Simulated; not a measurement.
# Run report: Zr₃Pb, single-point calculation

System: Zr₃Pb (I4/mmm, 4 atoms in the cell).
Method: DFT PBEsol, scalar-relativistic, plane waves, PAW, no spin polarisation.

The structure derives from a Materials Project entry. Figures and captions count atoms from 1; the log counts them from 0 in places.

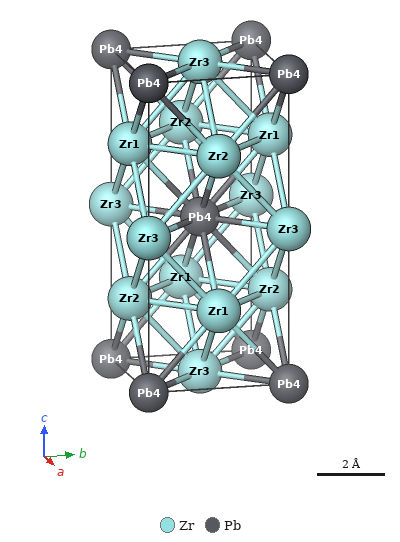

*The structure as given in the input (ball-and-stick view of the cell 2 times as large as that of the calculation, set on its symmetry axes, seen slightly off an axis; atoms are numbered from 1 in the order of the input).*

Input:
```yaml
crystal:
  lattice:
    - [4.3845216, 0.0, 0.0]
    - [0.0, 4.3845216, 0.0]
    - [-2.1922608, -2.1922608, 4.81960232]
  atoms:
    - { symbol: Zr, position: [0.25, 0.75, 0.5] }
    - { symbol: Zr, position: [0.75, 0.25, 0.5] }
    - { symbol: Zr, position: [0.5, 0.5, 0.0] }
    - { symbol: Pb, position: [0.0, 0.0, 0.0] }
basis:
  ecutwfc: 420
  fft_grid_basis: typed
kpoints:
  mp_grid: { grid: [8, 8, 8] }
hamiltonian:
  xc: pbesol
  pseudopotentials: { kind: paw }
scf:
  occupations: { method: gaussian, width: 0.05 }
output:
  forces: true
  stress: true
  eigenvalues: true
  bader: true
  write_density: true
  volumetric_format: npy
```

Hardware: 1 thread of Arm Neoverse N1, 98 GiB of memory available, shared host.

Launched with:
```bash
dft run input.yaml --threads 1 --pin off --max-ram 2560MiB --backend cpu --events-out ev --progress --plain --runs-dir out
```

Output:
```
Engine: dft, aarch64-unknown-linux-gnu
Pseudopotentials: kind: paw
Pseudopotential: Zr, paw, valence charge 12, recommended cutoff 420 eV (normal), Zr.paw
Pseudopotential: Pb, paw, valence charge 14, recommended cutoff 420 eV (normal), Pb.paw
Functional definition: PBEsol
  exchange = pbesol_x
  correlation = pbesol_c
Crystal: 4 atoms, lattice volume = 92.652 Å³
Basis set: ecut = 420 eV, 1825 PW (Γ), exchange–correlation on 60×60×80 points (8 copies of the dense FFT grid, shifted against one another)
Bands: 30, of which v1, the nominal top of the filled ones, is band 25 counted from 1 (24 counted from 0)
Symmetry: 16 space group operations
Space group: I4/mmm (ITA 139), of the structure as read, at distance tolerance 4.5e-5 Å
k-points: 59 of 512
Non-local potential: Zr, projectors of the file, l = 0: 3, l = 1: 2, l = 2: 2, l = 3: 2
Non-local potential: Pb, projectors of the file, l = 0: 2, l = 1: 2, l = 2: 2, l = 3: 2
PAW form: soft (Blöchl's): semilocal exchange-correlation on the pseudo side does not see the compensation charge
PAW frozen core: Zr, regenerated for the run's functional, and the local potential with it (the file was generated under x = pbe(κ = 0.804, μ = 0.2195149727645171), c = pbe(β = 0.06672455060314922))
PAW frozen core: Pb, regenerated for the run's functional, and the local potential with it (the file was generated under x = pbe(κ = 0.804, μ = 0.2195149727645171), c = pbe(β = 0.06672455060314922))
PAW one-centre angular grid: Zr, 590 points (default); XC on 64 Gauss nodes
PAW one-centre angular grid: Pb, 590 points (default); XC on 64 Gauss nodes
Initial density: superposition of atomic densities (neutral atoms: chi_scale 0, normalization atom), corrected by the library's trained network
Initial wavefunctions: pseudopotential atomic-orbital guess
Functional: x = pbesol(κ = 0.804, μ = 0.12345679012345678), c = pbesol(β = 0.046)
SCF iter   1: F=—  HF=-24141.584831 eV  |F-HF|=—  |Δ(HF+E_count)|=         —  Δρ=5.21e-3  dr2=4.00e-2  ethr=1.77e-3  ⟨swp⟩=5.9  Hψ=7810  notcnv=0
preconditioner: auto → Kerker (q_TF=auto, 2.462 Å⁻¹)  [metal: Δε(μ)=0.028 eV  Ē_g=9.276 eV  σ=0.050 eV  W_gap=0.30  n_scr=30 (ndim 8)  ℏωp=19.7 eV  f_vac=0.000  D(μ)=3.45/eV (n_scr^D=30)]
SCF iter   2: F=—  HF=-24141.578493 eV  |F-HF|=—  |Δ(HF+E_count)|=   6.34e-3  Δρ=2.69e-3  dr2=7.51e-3  ethr=8.00e-5  ⟨swp⟩=1.6  Hψ=2326  notcnv=0  defer=2
SCF iter   3: F=—  HF=-24141.576690 eV  |F-HF|=—  |Δ(HF+E_count)|=   1.80e-3  Δρ=9.32e-4  dr2=1.69e-3  ethr=1.50e-5  ⟨swp⟩=2.9  Hψ=2968  notcnv=0  defer=2
SCF iter   4: F=—  HF=-24141.576386 eV  |F-HF|=—  |Δ(HF+E_count)|=   3.05e-4  Δρ=2.52e-4  dr2=8.74e-5  ethr=3.39e-6  ⟨swp⟩=2.0  Hψ=2064  notcnv=0  defer=2
SCF iter   5: F=—  HF=-24141.576360 eV  |F-HF|=—  |Δ(HF+E_count)|=   2.57e-5  Δρ=5.35e-5  dr2=4.49e-6  ethr=1.75e-7  ⟨swp⟩=2.0  Hψ=2268  notcnv=0  defer=2
SCF iter   6: F=—  HF=-24141.576359 eV  |F-HF|=—  |Δ(HF+E_count)|=   5.55e-7  Δρ=1.52e-5  dr2=1.67e-7  ethr=8.98e-9  ⟨swp⟩=2.0  Hψ=2564  notcnv=0  defer=2
SCF iter   7: F=-24141.576359 eV  HF=-24141.576359 eV  |F-HF|=1.76e-9  |Δ(HF+E_count)|=   2.88e-8  Δρ=2.83e-6  dr2=6.78e-9  ethr=2.00e-10  ⟨swp⟩=7.0  Hψ=6688  notcnv=0
SCF 1 converged in 7 iterations: F = -24141.576359 eV  dr2 = 6.78e-9
  greatest PAW one-centre occupation: 0.997 electrons in one spin orbital (limit 2), on the Zr atom at site 1 (counted from 0), in its partial waves of l = 0
```

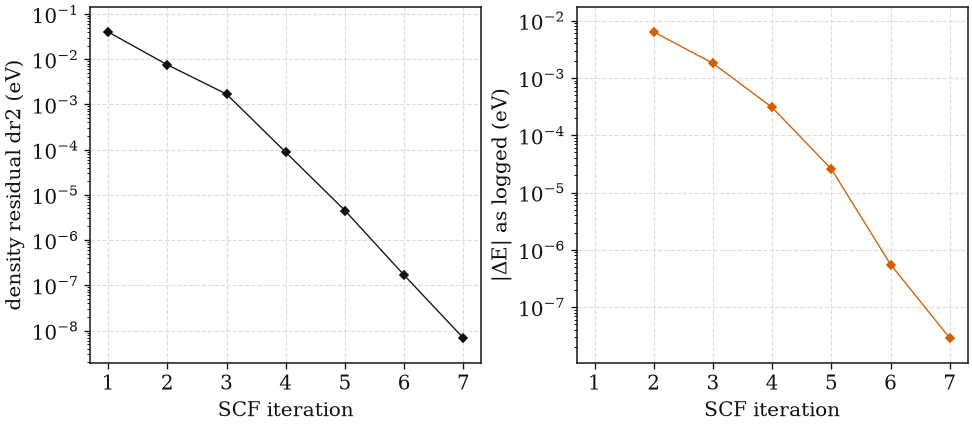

*Convergence of the self-consistent field: density residual dr2 and size of the energy change against the SCF iteration.*

The residual falls at every step.

```
SCF converged after 7 iterations
Free energy (F): -24141.576359 eV
Harris-Foulkes:  -24141.576359 eV  (|F-HF|=1.76e-9)
Internal energy: -24141.571458 eV  (E = F + TS)
E sigma→0 (E₀):  -24141.573909 eV
Entropy (-TS):   -0.004901 eV (-1.225 meV/atom)
Fermi energy:    14.261046 eV
--- Per-component energies (eV) ---
  E_band       = -274.264533
  E_kinetic    = 1291.647849
  E_local      = -2732.412077  (includes V_loc(G=0)·N_el)
  E_nonlocal   = 598.720587
  E_hartree    = 930.663052
  E_xc         = -699.114014
  E_vxc        = -702.636353  (∫ρ·V_xc dr)
  E_paw        = -18962.435221  (= ΣΔE_a)
  E_vpaw       = -590.908224  (= ΣTr[D̂ρ^β])
  E_aug_tail   = 0.000117  (compensation charges beyond the density's cutoff)
  E_ewald      = -4569.201028
  E_core_change = 0.559278  (= ΣΔE_core)
  E_smearing   = -0.004901  (= −TS)
  E_closure    = -0.000000  (closes the sum)
  Σ components = -24141.576359   (vs F -24141.576359, Δ=0.00e0)
--- Forces (eV/Å), atoms counted from 1 ---
  atom   1  Zr    -0.00000000     0.00000000    -0.00000000
  atom   2  Zr     0.00000000     0.00000000     0.00000000
  atom   3  Zr     0.00000000    -0.00000000    -0.00000000
  atom   4  Pb    -0.00000000     0.00000000     0.00000000
  max |Σ_I F_I| component: 2.08e-17 eV/Å
--- Stress (GPa, compression-positive) ---
       -3.526013      -0.000000      -0.000000
       -0.000000      -3.526013      -0.000000
       -0.000000      -0.000000      -3.637487
  P = ⅓ Tr σ = -3.5632 GPa (-35.632 kbar)
--- Band table (eV; the first three rows and the last of 59) ---
  k-point 0: bands = ["-34.6024", "-34.4655", "-34.3557", "-12.9001", "-12.7670", "-12.7670", "-12.7572", "-12.7572", "-12.5304", "-12.2404", "-12.1427", "-12.1427", "-2.5199", "-2.4739", "-2.4513", "-2.4326", "-2.4326", "4.2534", "11.1799", "11.3398", "12.3430", "12.3430", "12.8522", "13.6137", "14.1437", "14.5386", "14.5386", "14.9519", "16.0413", "16.0765"]
  k-point 1: bands = ["-34.5992", "-34.4689", "-34.3557", "-12.8801", "-12.8204", "-12.8204", "-12.7013", "-12.7013", "-12.5290", "-12.2642", "-12.1445", "-12.1445", "-2.5198", "-2.4762", "-2.4513", "-2.4344", "-2.4344", "4.3255", "10.5756", "11.9021", "12.3818", "12.3818", "12.8824", "13.3388", "13.9075", "14.5868", "14.5868", "15.1866", "15.9501", "16.5246"]
  k-point 2: bands = ["-34.5905", "-34.4776", "-34.3558", "-12.8680", "-12.8680", "-12.8240", "-12.6475", "-12.6475", "-12.5257", "-12.3292", "-12.1492", "-12.1492", "-2.5194", "-2.4820", "-2.4512", "-2.4387", "-2.4387", "4.5097", "10.0284", "12.0892", "12.5043", "12.5043", "12.8702", "12.9608", "13.6983", "14.5736", "14.5736", "15.7321", "15.8740", "16.5494"]
  k-point 58: bands = ["-34.5738", "-34.4234", "-34.4234", "-12.9637", "-12.8842", "-12.8842", "-12.8514", "-12.4951", "-12.4951", "-12.3461", "-12.0928", "-12.0925", "-2.5252", "-2.4459", "-2.4459", "-2.4251", "-2.4134", "5.3216", "11.0268", "11.0268", "11.5625", "12.9548", "13.1695", "13.1695", "14.0377", "14.5468", "14.5468", "15.5127", "16.1452", "16.3837"]
--- Bader charges: 4 sites ---
  site symbol  charge [e]  shift [e]
     0     Zr      0.4191     0.0000
     1     Zr      0.4191     0.0000
     2     Zr      0.4795     0.0000
     3     Pb     -1.3177     0.0000
  estimated error of the sums over rays = 8.5e-4 e
```

Key numbers:

| quantity | value |
| --- | --- |
| outcome | converged |
| space group (tolerance 0.01 Å) | I4/mmm (139) |
| electrons treated | 50 |
| free energy | −24141.5764 eV |
| Fermi energy | 14.261 eV |
| gap on the k-point mesh | none (metallic) |
| pressure | −3.56 GPa |
| largest force (length of the vector) | under 0.001 eV/Å |
| wall time | 50 s |
| peak memory | 0.41 GiB |

Spin–orbit coupling is left out, which matters for Pb.
